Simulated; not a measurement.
# WS2 (R3m): bands and what follows from them, part 2 of 2

What do the bands of WS2 (R3m) imply? The runs give effective masses and transport coefficients.

DFT PBE, scalar-relativistic, plane waves, PAW. Earlier steps stand in the parts before.

## 4. Levels about the band edges

The input, input.yaml:

```yaml
crystal:
  lattice:
    - [1.5821001021, 0.9134259199, 6.1392001973]
    - [-1.5821001021, 0.9134259199, 6.1392001973]
    - [0.0, -1.8268518396, 6.1392001973]
  atoms:
    - { symbol: W, position: [-0.0006704775, -0.0006704775, -0.0006704775], spin: 0.05 }
    - { symbol: S, position: [0.7513252403, 0.7513252403, 0.7513252403] }
    - { symbol: S, position: [0.5806452372, 0.5806452372, 0.5806452372] }
basis:
  ecutwfc: 420
  ecutrho_ratio: 4
kpoints:
  mp_grid: { grid: [12, 12, 12] }
hamiltonian:
  xc: pbe
scf:
  occupations: { method: gaussian, width: 0.05 }
  lower_state_search: "off"
output:
  forces: true
  stress: true
  eigenvalues: true
  populations: true
  eigenstates:
    kpoints:
      - [-0.5, -0.5, -0.5]
      - [-0.496978411, -0.503021589, -0.5]
      - [-0.503021589, -0.496978411, -0.5]
      - [-0.498255485, -0.498255485, -0.50348903]
      - [-0.501744515, -0.501744515, -0.49651097]
      - [-0.488274991, -0.488274991, -0.488274991]
      - [-0.511725009, -0.511725009, -0.511725009]
      - [-0.496629856, -0.500903027, -0.502467117]
      - [-0.503370144, -0.499096973, -0.497532883]
      - [-0.489572581, -0.493845753, -0.491709167]
      - [-0.510427419, -0.506154247, -0.508290833]
      - [-0.490475608, -0.490475608, -0.494176284]
      - [-0.509524392, -0.509524392, -0.505823716]
      - [-0.490478852, -0.493967882, -0.495244955]
      - [-0.509521148, -0.506032118, -0.504755045]
      - [-1.196e-06, 0.177321624, -0.177333465]
      - [0.003020392, 0.174300035, -0.177333465]
      - [-0.003022785, 0.180343212, -0.177333465]
      - [0.001743319, 0.179066139, -0.180822495]
      - [-0.001745711, 0.175577109, -0.173844435]
      - [0.011723813, 0.189046633, -0.165608456]
      - [-0.011726205, 0.165596615, -0.189058474]
      - [0.003368948, 0.176418596, -0.179800582]
      - [-0.00337134, 0.178224651, -0.174866348]
      - [0.010426223, 0.183475871, -0.169042632]
      - [-0.010428615, 0.171167376, -0.185624298]
      - [0.009523195, 0.186846015, -0.171509749]
      - [-0.009525588, 0.167797232, -0.183157181]
      - [0.009519952, 0.183353742, -0.172578421]
      - [-0.009522344, 0.171289506, -0.18208851]
    de_dk: true
    e_range: [-1.095629563302, 1.091404255443]
magnetization:
  spin_polarized: true
checkpoint:
  read: start.run
  write: ck
  compress: false
  write_wavefunctions: false
  write_every: 100000
```

It reads its starting density from start.run, saved by an earlier run on this cell.

On the command line:

```bash
dft run input.yaml --threads 4 --pin off --max-ram 9216MiB --backend cpu --events-out ev --progress --plain --runs-dir out
```

What it wrote:

```text
Warning: RAYON_NUM_THREADS=4 ignored (pool sized by the plan → 4); use --threads N
basis.fft_grid_basis auto: the FFT boxes are laid along the combinations [[1, 0, -1], [0, 1, -1], [0, 0, 1]] of the cell's own vectors, 3.164, 3.164 and 6.405 Å long. The dense box has 24×24×45 points. Along the cell's own vectors, as sized, it would have 45×45×45, 3.52 times as many. Of the 6 symmetry operations that the crystal satisfies within crystal.symmetry.tolerance (time reversal apart; of a slab, those that keep its plane) the dense box along the cell's own vectors carries 6, and the one as laid loses 4 of those. basis.fft_grid_basis: typed keeps the cell's own vectors: state it where this run's energies or levels are differenced outside the engine with another run's, or held beside a run that keeps those vectors.
Engine: dft, aarch64-unknown-linux-gnu
Pseudopotentials: kind: paw
Pseudopotential: W, paw, valence charge 14, recommended cutoff 420 eV (normal), W.paw
Pseudopotential: S, paw, valence charge 6, recommended cutoff 420 eV (normal), S.paw
Functional definition: PBE
  parameter kappa = 0.804
  parameter beta = 0.06672455060314922
  exchange = pbe_x(kappa = kappa, mu = beta*pi^2/3)
  correlation = pbe_c(beta = beta)
Crystal: 3 atoms, lattice volume = 53.232 Å³
Basis set: ecut = 420 eV, 1011 PW (Γ), FFT grids on a1−a3, a2−a3, a3, exchange–correlation on 48×48×90 points (8 copies of the dense FFT grid, shifted against one another)
Bands: 18, of which v1, the nominal top of the filled ones, is band 13 counted from 1 (12 counted from 0)
Symmetry: 6 space group operations
Space group: R3m (ITA 160), of the structure as read, at distance tolerance 3.8e-5 Å
Magnetic group: BNS 160.65 (UNI 1295), of the structure as read, at distance tolerance 3.8e-5 Å
k-points: 189 of 1728 (time reversal used)
Non-local potential: W, projectors of the file, l = 0: 3, l = 1: 2, l = 2: 2, l = 3: 1
Non-local potential: S, projectors of the file, l = 0: 2, l = 1: 2, l = 2: 2
PAW form: soft (Blöchl's): semilocal exchange-correlation on the pseudo side does not see the compensation charge
PAW one-centre angular grid: W, 590 points (default); XC on 64 Gauss nodes
PAW one-centre angular grid: S, 110 points (default); XC on 64 Gauss nodes
Initial density: read from a saved state, or passed on in memory by an earlier SCF of this step, an earlier step, the calling program or the single point that the run made first
Starting moments: Σ|m| = 0.05 μB on 1 of 3 sites; this step starts from the density that it was given
Initial wavefunctions: pseudopotential atomic-orbital guess
Functional: x = pbe(κ = 0.804, μ = 0.2195149727645171), c = pbe(β = 0.06672455060314922)
iter 1 solved again at ethr=3.80e-7 eV; its pass at ethr=3.10e-3 eV (dr2=9.88e-5 eV) is discarded
SCF iter   1: F=—  HF=-12191.374257 eV  |F-HF|=—  |Δ(HF+E_count)|=         —  Δρ=3.41e-7 (↑3.39e-7 ↓3.41e-7)  dr2=3.16e-10  dr2_m=3.40e-14  M=0.000 μB ∫|m|=0.000 μB  β_m=0.30  ethr=3.80e-7  ⟨swp⟩=3.0  Hψ=56666  notcnv=0
eigensolver tolerance schedule: the retry pair's looser diagonalisation over-reported the residual by 312724.14 of it (diagonalisation noise at an unbounded share of the residual, at the tolerance the schedule requests for it); recorded, not acted on — ethr = c·dr2/N_el stays at c = 1.0e-1
preconditioner: auto → none  [insulator: Δε(μ)=0.996 eV  Ē_g=9.477 eV  σ=0.050 eV  W_gap=1.00  n_scr=16 (ndim 8)  ℏωp=21.6 eV  f_vac=0.013  D(μ)=0.00/eV (n_scr^D=0)  ε∞_Penn≈6.2]
SCF iter   2: F=—  HF=-12191.374256 eV  |F-HF|=—  |Δ(HF+E_count)|=   7.28e-7  Δρ=2.33e-7 (↑2.33e-7 ↓2.32e-7)  dr2=3.80e-10  dr2_m=1.81e-14  M=0.000 μB ∫|m|=0.000 μB  β_m=0.30  ethr=1.21e-12  ⟨swp⟩=4.7  Hψ=19630  notcnv=0
SCF iter   3: F=—  HF=-12191.374256 eV  |F-HF|=—  |Δ(HF+E_count)|=  2.91e-11  Δρ=1.44e-7 (↑1.44e-7 ↓1.44e-7)  dr2=4.85e-11  dr2_m=1.39e-14  M=0.000 μB ∫|m|=0.000 μB  β_m=0.26  ethr=1.21e-12  ⟨swp⟩=1.9  Hψ=7728  notcnv=0
SCF iter   4: F=—  HF=-12191.374256 eV  |F-HF|=—  |Δ(HF+E_count)|=  3.64e-12  Δρ=1.19e-7 (↑1.19e-7 ↓1.19e-7)  dr2=3.97e-11  dr2_m=1.16e-14  M=0.000 μB ∫|m|=0.000 μB  β_m=0.63  ethr=1.00e-12  ⟨swp⟩=1.0  Hψ=6804  notcnv=0
SCF iter   5: F=-12191.374256 eV  HF=-12191.374256 eV  |F-HF|=1.82e-12  |Δ(HF+E_count)|=  4.00e-11  Δρ=5.45e-8 (↑5.45e-8 ↓5.41e-8)  dr2=8.29e-12  dr2_m=2.40e-15  M=0.000 μB ∫|m|=0.000 μB  ethr=1.00e-12  ⟨swp⟩=5.4  Hψ=31578  notcnv=0
WARN: the starting moments were not kept: the SCF closed with an absolute magnetisation of 4.5e-8 μB, where they sum to 0.05 μB in size (1 site). That is at most 0.1 of that sum. Measured as dr2_m measures the in/out step, that magnetisation stands 2.5e-16 eV from none, at or under the dr2_threshold of 1.0e-11 eV: it is no larger than a step whose dr2_m would equal this threshold. The system may hold no moment; this SCF shows only that its start led to no more than that. This SCF took its magnetisation from a saved state (the deck's checkpoint.read, a session's seed or a resume), or from the single point or search that the run made first, and not from the starting moments. Where the run's atoms have moved since that state, how it is taken is a key of its own (checkpoint.density_extrapolation: follow_atoms, where typed, takes the whole of its magnetisation to them with its atoms, but for some exceptions; the density_extrapolation keyword of a session's seed is the same key). To be rid of a resumed run's state, run its deck in a fresh run directory. To be rid of the state of a single point that the run made first, give starting moments in the input or, where a deck that gives them still makes one, type scf.lower_state_search: off. To try another start, run it without that state.
SCF 1 converged in 5 iterations: F = -12191.374256 eV  dr2 = 8.29e-12
NSCF: frozen V_eff on 30 k-points
SCF converged after 5 iterations
Magnetization: 0.0000 μB (13.0000 up, 13.0000 down)
Absolute magnetization: 0.0000 μB (∫|ρ↑−ρ↓|, with the PAW one-centre terms)
Spin contamination: 0.0000 ħ² per cell (⟨S²⟩ above its minimum at these occupations)
Per-site moments (μB) at R_I (Å): [(6.286692920900599e-9, 0.9940460149196656), (-9.077436245967582e-9, 0.9940460149196656), (3.2772545676003854e-9, 0.9941545317500607)]
Free energy (F): -12191.374256 eV
Harris-Foulkes:  -12191.374256 eV  (|F-HF|=1.82e-12)
Internal energy: -12191.374256 eV  (E = F + TS)
E sigma→0 (E₀):  -12191.374256 eV
Fermi energy:    12.263041 eV
--- Per-component energies (eV) ---
  E_band       = -186.163665
  E_kinetic    = 666.825641
  E_local      = -1730.725891  (includes V_loc(G=0)·N_el)
  E_nonlocal   = 57.394538
  E_hartree    = 685.428032
  E_xc         = -462.420474
  E_vxc        = -415.402289  (∫ρ·V_xc dr)
  E_paw        = -9763.146213  (= ΣΔE_a)
  E_vpaw       = -135.111666  (= ΣTr[D̂ρ^β])
  E_aug_tail   = -0.000063  (compensation charges beyond the density's cutoff)
  E_ewald      = -1644.729827
  E_smearing   = -0.000000  (= −TS)
  E_closure    = 0.000000  (closes the sum)
  Σ components = -12191.374256   (vs F -12191.374256, Δ=0.00e0)
--- Forces (eV/Å), atoms counted from 1 ---
  atom   1  W      0.00000000     0.00000000     0.00778226
  atom   2  S     -0.00000000     0.00000000     0.00134259
  atom   3  S      0.00000000    -0.00000000    -0.00912523
  max |Σ_I F_I| component: 3.82e-7 eV/Å
--- Stress (GPa, compression-positive) ---
        3.200905       0.000000       0.000000
        0.000000       3.200905       0.000000
        0.000000       0.000000       3.386589
  P = ⅓ Tr σ = 3.2628 GPa (32.628 kbar)
--- Band table (eV; the first three rows and the last of 378) ---
  k-point 0 ↑: bands = ["-62.8288", "-27.1239", "-26.9498", "-26.9498", "-3.8768", "-1.8937", "4.1093", "8.2604", "8.2604", "9.4755", "9.4755", "10.2654", "10.5158", "13.9498", "13.9498", "14.2302", "14.2302", "16.4276"]
  k-point 1 ↑: bands = ["-62.8276", "-27.1195", "-26.9742", "-26.9555", "-3.7584", "-1.8598", "4.2563", "7.9588", "8.3768", "9.0302", "9.2885", "10.3420", "10.5978", "13.8422", "13.9464", "14.1026", "14.1918", "16.9677"]
  k-point 2 ↑: bands = ["-62.8242", "-27.1075", "-27.0402", "-26.9709", "-3.4201", "-1.7629", "4.6569", "7.2566", "8.2472", "8.6979", "8.8550", "10.2185", "10.5200", "13.2665", "13.9182", "14.1347", "14.6374", "18.0413"]
  k-point 188 ↓: bands = ["-62.8288", "-27.1239", "-26.9498", "-26.9498", "-3.6347", "-2.3502", "5.1926", "7.8877", "8.2417", "8.2417", "9.5142", "9.5142", "11.7674", "14.0322", "14.0322", "14.0985", "14.0985", "16.6553"]
--- Löwdin populations: 3 sites ---
  site symbol       q [e]    m [muB]
     0      W     13.5417     0.0000
     1      S      6.1101    -0.0000
     2      S      6.1137     0.0000
  spilling = 0.009018 (of n_electrons = 26.000000)
```

It took 11 s on 4 threads of Arm Neoverse V1, shared host; peak memory 0.64 GiB.

Read off: volume 17.744 Å³/atom, pressure 3.26 GPa, gap on the mesh 1.00 eV, no moment left.

## 5. Masses at the band edges

Effective masses from the curvatures, in electron masses (holes for the valence edge):

```tsv
edge	band from the edge	degeneracy	x	y	z	[110]	[111]
valence	1	1	0.61	0.61	0.81	0.61	0.66
conduction	1	1	0.60	0.60	0.47	0.60	0.58
```

The edges lie at k = (-0.50, -0.50, -0.50) and (0.00, 0.18, -0.18).

## 6. States of the whole zone by energy, transport at constant relaxation time

The input, input.yaml:

```yaml
crystal:
  lattice:
    - [1.5821001021, 0.9134259199, 6.1392001973]
    - [-1.5821001021, 0.9134259199, 6.1392001973]
    - [0.0, -1.8268518396, 6.1392001973]
  atoms:
    - { symbol: W, position: [-0.0006704775, -0.0006704775, -0.0006704775], spin: 0.05 }
    - { symbol: S, position: [0.7513252403, 0.7513252403, 0.7513252403] }
    - { symbol: S, position: [0.5806452372, 0.5806452372, 0.5806452372] }
basis:
  ecutwfc: 420
  ecutrho_ratio: 4
kpoints:
  mp_grid: { grid: [12, 12, 12] }
hamiltonian:
  xc: pbe
scf:
  occupations: { method: gaussian, width: 0.05 }
  lower_state_search: "off"
output:
  forces: true
  stress: true
  eigenvalues: true
  populations: true
  states_by_energy: { minimum_broadening: 0.05 }
magnetization:
  spin_polarized: true
checkpoint:
  read: start.run
  write: ck
  compress: false
  write_wavefunctions: false
  write_every: 100000
```

It reads its starting density from start.run, saved by an earlier run on this cell.

On the command line:

```bash
dft run input.yaml --threads 4 --pin off --max-ram 9216MiB --backend cpu --events-out ev --progress --plain --runs-dir out
```

What it wrote:

```text
Warning: RAYON_NUM_THREADS=4 ignored (pool sized by the plan → 4); use --threads N
basis.fft_grid_basis auto: the FFT boxes are laid along the combinations [[1, 0, -1], [0, 1, -1], [0, 0, 1]] of the cell's own vectors, 3.164, 3.164 and 6.405 Å long. The dense box has 24×24×45 points. Along the cell's own vectors, as sized, it would have 45×45×45, 3.52 times as many. Of the 6 symmetry operations that the crystal satisfies within crystal.symmetry.tolerance (time reversal apart; of a slab, those that keep its plane) the dense box along the cell's own vectors carries 6, and the one as laid loses 4 of those. basis.fft_grid_basis: typed keeps the cell's own vectors: state it where this run's energies or levels are differenced outside the engine with another run's, or held beside a run that keeps those vectors.
[... 9 set-up lines as earlier in the session ...]
Crystal: 3 atoms, lattice volume = 53.232 Å³
Basis set: ecut = 420 eV, 1011 PW (Γ), FFT grids on a1−a3, a2−a3, a3, exchange–correlation on 48×48×90 points (8 copies of the dense FFT grid, shifted against one another)
Bands: 18, of which v1, the nominal top of the filled ones, is band 13 counted from 1 (12 counted from 0)
[... 2 set-up lines as earlier in the session ...]
Magnetic group: BNS 160.65 (UNI 1295), of the structure as read, at distance tolerance 3.8e-5 Å
k-points: 189 of 1728 (time reversal used)
[... 6 set-up lines as earlier in the session ...]
Starting moments: Σ|m| = 0.05 μB on 1 of 3 sites; this step starts from the density that it was given
[... 2 set-up lines as earlier in the session ...]
iter 1 solved again at ethr=3.80e-7 eV; its pass at ethr=3.10e-3 eV (dr2=9.88e-5 eV) is discarded
SCF iter   1: F=—  HF=-12191.374256 eV  |F-HF|=—  |Δ(HF+E_count)|=         —  Δρ=3.41e-7 (↑3.39e-7 ↓3.41e-7)  dr2=3.16e-10  dr2_m=3.29e-14  M=0.000 μB ∫|m|=0.000 μB  β_m=0.30  ethr=3.80e-7  ⟨swp⟩=3.0  Hψ=56666  notcnv=0
eigensolver tolerance schedule: the retry pair's looser diagonalisation over-reported the residual by 312501.96 of it (diagonalisation noise at an unbounded share of the residual, at the tolerance the schedule requests for it); recorded, not acted on — ethr = c·dr2/N_el stays at c = 1.0e-1
preconditioner: auto → none  [insulator: Δε(μ)=0.996 eV  Ē_g=9.477 eV  σ=0.050 eV  W_gap=1.00  n_scr=16 (ndim 8)  ℏωp=21.6 eV  f_vac=0.013  D(μ)=0.00/eV (n_scr^D=0)  ε∞_Penn≈6.2]
SCF iter   2: F=-12191.374256 eV  HF=-12191.374256 eV  |F-HF|=2.38e-10  |Δ(HF+E_count)|=   3.21e-9  Δρ=2.33e-7 (↑2.33e-7 ↓2.33e-7)  dr2=3.81e-10  dr2_m=1.82e-14  M=0.000 μB ∫|m|=0.000 μB  ethr=1.22e-12  ⟨swp⟩=7.6  Hψ=31226  notcnv=0
WARN: the starting moments were not kept: the SCF closed with an absolute magnetisation of 1.0e-7 μB, where they sum to 0.05 μB in size (1 site). That is at most 0.1 of that sum. Measured as dr2_m measures the in/out step, that magnetisation stands 1.4e-15 eV from none, at or under the dr2_threshold of 1.0e-7 eV: it is no larger than a step whose dr2_m would equal this threshold. The system may hold no moment; this SCF shows only that its start led to no more than that. This SCF took its magnetisation from a saved state (the deck's checkpoint.read, a session's seed or a resume), or from the single point or search that the run made first, and not from the starting moments. Where the run's atoms have moved since that state, how it is taken is a key of its own (checkpoint.density_extrapolation: follow_atoms, where typed, takes the whole of its magnetisation to them with its atoms, but for some exceptions; the density_extrapolation keyword of a session's seed is the same key). To be rid of a resumed run's state, run its deck in a fresh run directory. To be rid of the state of a single point that the run made first, give starting moments in the input or, where a deck that gives them still makes one, type scf.lower_state_search: off. To try another start, run it without that state.
SCF 1 converged in 2 iterations: F = -12191.374256 eV  dr2 = 3.81e-10
NSCF: frozen V_eff on 8 k-points
SCF converged after 2 iterations
Magnetization: 0.0000 μB (13.0000 up, 13.0000 down)
Absolute magnetization: 0.0000 μB (∫|ρ↑−ρ↓|, with the PAW one-centre terms)
Spin contamination: 0.0000 ħ² per cell (⟨S²⟩ above its minimum at these occupations)
Per-site moments (μB) at R_I (Å): [(1.3001372642911084e-8, 0.9940460149196656), (-1.98597702732176e-8, 0.9940460149196656), (7.659977449115394e-9, 0.9941545317500607)]
Free energy (F): -12191.374256 eV
Harris-Foulkes:  -12191.374256 eV  (|F-HF|=2.38e-10)
Internal energy: -12191.374256 eV  (E = F + TS)
E sigma→0 (E₀):  -12191.374256 eV
Fermi energy:    12.263040 eV
--- Per-component energies (eV) ---
  E_band       = -186.163723
  E_kinetic    = 666.825655
  E_local      = -1730.726447  (includes V_loc(G=0)·N_el)
  E_nonlocal   = 57.394555
  E_hartree    = 685.428566
  E_xc         = -462.420464
  E_vxc        = -415.402280  (∫ρ·V_xc dr)
  E_paw        = -9763.146231  (= ΣΔE_a)
  E_vpaw       = -135.111686  (= ΣTr[D̂ρ^β])
  E_aug_tail   = -0.000063  (compensation charges beyond the density's cutoff)
  E_ewald      = -1644.729827
  E_smearing   = -0.000000  (= −TS)
  E_closure    = -0.000000  (closes the sum)
  Σ components = -12191.374256   (vs F -12191.374256, Δ=0.00e0)
--- Forces (eV/Å), atoms counted from 1 ---
  atom   1  W      0.00000000     0.00000000     0.00778099
  atom   2  S      0.00000000     0.00000000     0.00133872
  atom   3  S      0.00000000    -0.00000000    -0.00912115
  max |Σ_I F_I| component: 1.44e-6 eV/Å
--- Stress (GPa, compression-positive) ---
        3.200842       0.000000       0.000000
        0.000000       3.200842       0.000000
        0.000000       0.000000       3.386574
  P = ⅓ Tr σ = 3.2628 GPa (32.628 kbar)
--- Band table (eV; the first three rows and the last of 378) ---
  k-point 0 ↑: bands = ["-62.8288", "-27.1239", "-26.9498", "-26.9498", "-3.8768", "-1.8937", "4.1093", "8.2604", "8.2604", "9.4755", "9.4755", "10.2654", "10.5158", "13.9498", "13.9498", "14.2302", "14.2302", "16.4276"]
  k-point 1 ↑: bands = ["-62.8276", "-27.1195", "-26.9742", "-26.9555", "-3.7584", "-1.8598", "4.2563", "7.9588", "8.3768", "9.0302", "9.2885", "10.3420", "10.5978", "13.8422", "13.9464", "14.1025", "14.1918", "16.9677"]
  k-point 2 ↑: bands = ["-62.8242", "-27.1075", "-27.0402", "-26.9709", "-3.4201", "-1.7629", "4.6569", "7.2565", "8.2472", "8.6979", "8.8550", "10.2185", "10.5200", "13.2665", "13.9182", "14.1347", "14.6374", "18.0413"]
  k-point 188 ↓: bands = ["-62.8288", "-27.1239", "-26.9498", "-26.9498", "-3.6347", "-2.3502", "5.1926", "7.8877", "8.2417", "8.2417", "9.5142", "9.5142", "11.7674", "14.0322", "14.0322", "14.0985", "14.0985", "16.6553"]
--- Löwdin populations: 3 sites ---
  site symbol       q [e]    m [muB]
     0      W     13.5417     0.0000
     1      S      6.1101    -0.0000
     2      S      6.1137     0.0000
  spilling = 0.009018 (of n_electrons = 26.000000)
```

It took 5.7 min on 4 threads of Arm Neoverse V1, shared host; peak memory 1.7 GiB.

In short: volume 17.744 Å³/atom, pressure 3.26 GPa, mesh gap 1.00 eV, no moment left.

A script then sums the file of states by energy over Fermi windows, for rigid-band transport at a constant relaxation time τ. Negative carriers are holes, and the chemical potential counts from the run's Fermi level:

```tsv
T (K)	electrons added (10¹⁹ cm⁻³)	chemical potential (eV)	σ/τ xx (10²⁰/Ω m s)	Seebeck xx (μV/K)	Seebeck zz (μV/K)	Lorenz xx (10⁻⁸ V²/K²)
600	1	0.336	0.00408	-479	-474	2.06
600	-1	-0.428	0.00439	337	337	1.86
600	10	0.462	0.0404	-285	-280	2.11
600	-10	-0.585	0.043	155	155	2.00
600	100	0.643	0.376	-130	-117	2.29
600	-100	-0.976	0.373	48	46	2.56
900	1	0.203	0.00384	-544	-532	2.25
900	-1	-0.342	0.00428	389	389	2.09
900	10	0.387	0.038	-350	-337	2.01
900	-10	-0.551	0.042	202	202	2.01
900	100	0.610	0.361	-176	-159	2.00
900	-100	-0.958	0.372	80	69	2.67
```

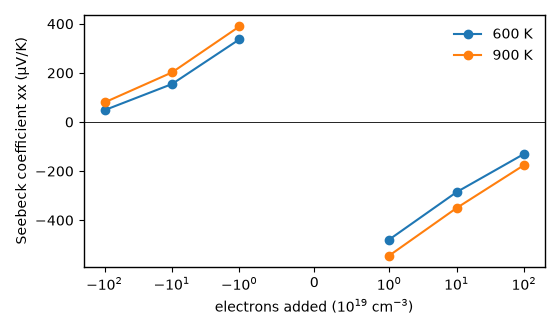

Seebeck coefficient against doping.

## 7. Summary of results

What follows sums up all 2 parts.

| quantity | value |
| --- | --- |
| mass at the valence edge, x y z | 0.61 0.61 0.81 |
| mass at the conduction edge, x y z | 0.60 0.60 0.47 |
| largest S²σ/τ along x | at 900 K with 100 × 10¹⁹ cm⁻³ electrons, S = -176 μV/K |

What this shows: Electrons are lighter than the top holes: the harmonic means over x, y and z are 0.55 and 0.66. Among the cases computed, S²σ/τ along x is largest at 900 K for electron doping of 100 × 10¹⁹ cm⁻³. That is the edge of the range tried, not a located peak. The gap is the Kohn–Sham one, unshifted (where it is too small, thermally excited carriers are overstated). Spin–orbit coupling is left out, though the cell holds W; in elements this heavy it can shift levels and gaps by tenths of an eV. A run loses the moments it was seeded with; other starts can end magnetic. No dispersion term is included, so distances between weakly bound layers or units are the least certain numbers.
